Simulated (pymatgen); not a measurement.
# X-ray and neutron powder patterns of Mn₂CuO₄

Mn₂CuO₄, trigonal, space group R3m (No. 160), a = 6.048 Å and c = 14.712 Å (computed by DFT). The two patterns below are simulations from the same structure, for Cu Kα radiation (1.5418 Å) and neutrons of 1.225 Å (without magnetic scattering). The axis d doesn’t depend on the wavelength, so lines of the same planes stand at the same place.

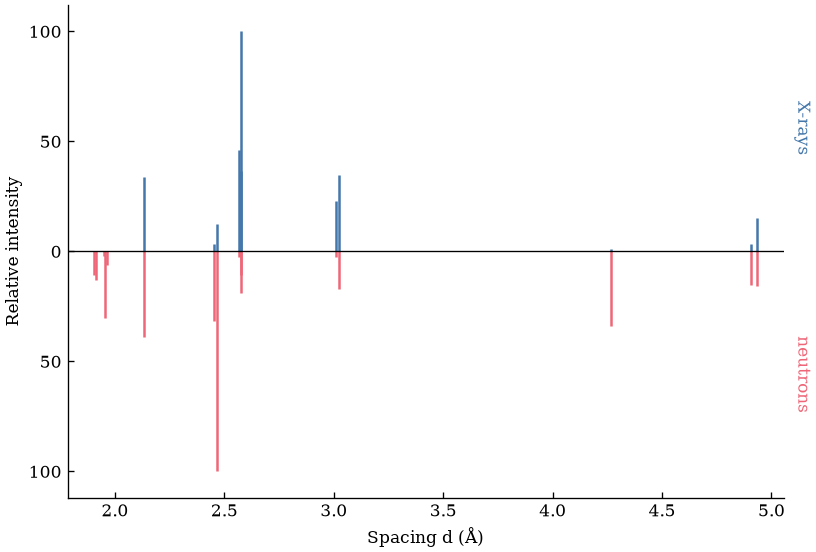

In the range that both cover, (113) (d = 2.574 Å) is the strongest line with X-rays and (202) (d = 2.467 Å) with neutrons. (202) goes from 13 % with X-rays to 100 % with neutrons. (113) goes from 100 % with X-rays to 11 % with neutrons. X-rays scatter from electrons, so Cu with 29 of them outweighs O with 8, and the atoms' scattering falls off towards small d. Neutrons scatter from nuclei, without such a fall-off, and with scattering lengths that have nothing to do with the number of electrons: 7.7 fm for Cu, −3.7 fm for Mn and 5.8 fm for O. The negative sign of Mn means a phase opposite to that of the other nuclei. The X-ray pattern was computed with the atoms at rest, the neutron pattern with B factors of 0.8 to 1.3 Å². Both patterns are scaled to their strongest line in the range shown; lines under about 1 % are missing. The structure is taken as given: this run doesn't tell whether it is the form that the compound takes at room conditions.

What the underlying runs cost (pymatgen, Mn2CuO4), all on 1 thread of Arm Neoverse N1, shared host:

| run | wall time |
| --- | --- |
| X-ray powder pattern | 2.5 s |
| neutron powder pattern | 2.5 s |
